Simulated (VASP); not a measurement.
# The crystal structure of V

V, cubic, space group Im3̄m (No. 229), a = 2.922 Å. This is the relaxed structure, by LDA in VASP.

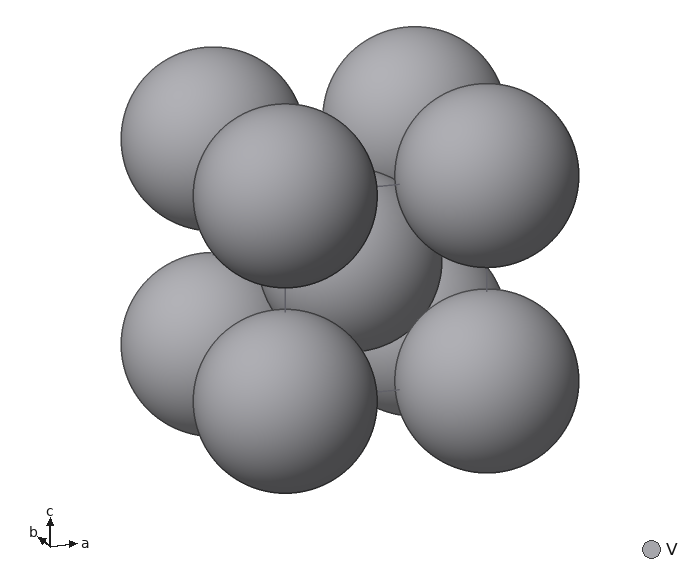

Balls are drawn so that nearest neighbours touch.

Each V has eight V neighbours, 2.53 Å away, at the corners of a regular cube. Six more follow at 2.92 Å.

The conventional cell holds 2 formula units in 24.9 Å³, which makes a density of 6.78 g/cm³. The relaxed cell's volume is 10.2 % smaller than the measured one.

Measured cost: 2 min on 2 MPI ranks of AMD EPYC 7R43 (Zen 3), shared host (VASP, relaxation (driven by ASE), LDA, spin-polarised, V, 1 atom, k-mesh 18×18×18, cutoff 400 eV).
